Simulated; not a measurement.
This input was run:

```
crystal:
  lattice:
    - [3.1835062258, 0.0, 0.0]
    - [-1.5917531129, 2.7569972647, 0.0]
    - [0.0, 0.0, 14.0830078399]
  atoms:
    - { symbol: V, position: [0.6666666667, 0.3333333333, 0.0], spin: 0.84 }
    - { symbol: Mo, position: [0.3333333333, 0.6666666667, 0.5] }
    - { symbol: S, position: [0.6666666667, 0.3333333333, 0.3890506961] }
    - { symbol: S, position: [0.3333333333, 0.6666666667, 0.1056371616] }
    - { symbol: S, position: [0.6666666667, 0.3333333333, 0.6109493039] }
    - { symbol: S, position: [0.3333333333, 0.6666666667, 0.8943628384] }
basis:
  ecutwfc: 420
kpoints:
  mp_grid: { grid: [12, 12, 4] }
  band_path:
    path:
      - [[0.0, 0.0, 0.0], [0.5, 0.0, 0.0], [0.33333333, 0.33333333, 0.0], [0.0, 0.0, 0.0], [0.0, 0.0, 0.5], [0.5, 0.0, 0.5], [0.33333333, 0.33333333, 0.5], [0.0, 0.0, 0.5]]
      - [[0.5, 0.0, 0.5], [0.5, 0.0, 0.0]]
      - [[0.33333333, 0.33333333, 0.5], [0.33333333, 0.33333333, 0.0]]
    npoints: 14
hamiltonian:
  xc: pbe
scf:
  occupations: { method: gaussian, width: 0.1 }
  n_extra_bands: 15
output:
  forces: true
  stress: true
  eigenvalues: true
  populations: true
  dos: { projected: true, de: 0.02, nscf_kmesh: { grid: [15, 15, 5] } }
  bader: true
  write_density: true
  write_potential: true
  elf: true
  volumetric_format: npy
magnetization:
  spin_polarized: true
checkpoint:
  read: start.run
  write: ck
  compress: false
  write_wavefunctions: false
  write_every: 100000
```

Run as:
```bash
dft run input.yaml --threads 1 --pin off --max-ram 2560MiB --backend cpu --events-out ev --progress --plain --runs-dir out
```

What does the calculation give for the electronic structure? The path is Γ–M–K–Γ–A–L–H–A|L–M|H–K.

A metal: bands cross the Fermi level along this path. At A the nearest levels lie 0.08 eV below and 0.08 eV above the Fermi level. The density of states at the Fermi level isn't well fixed here: it changes fast, and within 0.3 eV it runs from 0.5 to 2.2 per eV and cell. The two spin channels differ: the cell has a net moment of 0.9 μB, with spin up in the majority.

The structure is an invented one, so it need not be a known or stable phase.

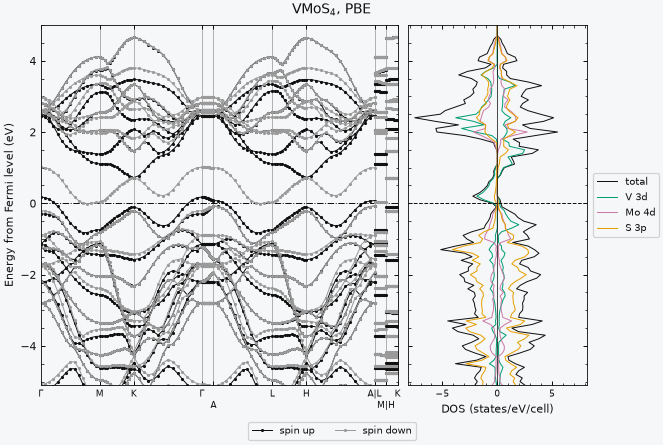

Band structure and density of states. Energies are counted from the Fermi level. The partial curves are projected on Löwdin-orthogonalised atomic shells. Spin-down states are drawn negative.

The run behind this (6 atoms in its input, 3 SCF iterations) took 6.8 min of wall time on one thread of Intel Xeon at 2.5 GHz (Skylake/Cascade Lake), with a peak memory of 0.85 GiB. The host was shared with other jobs. The program was a development build.
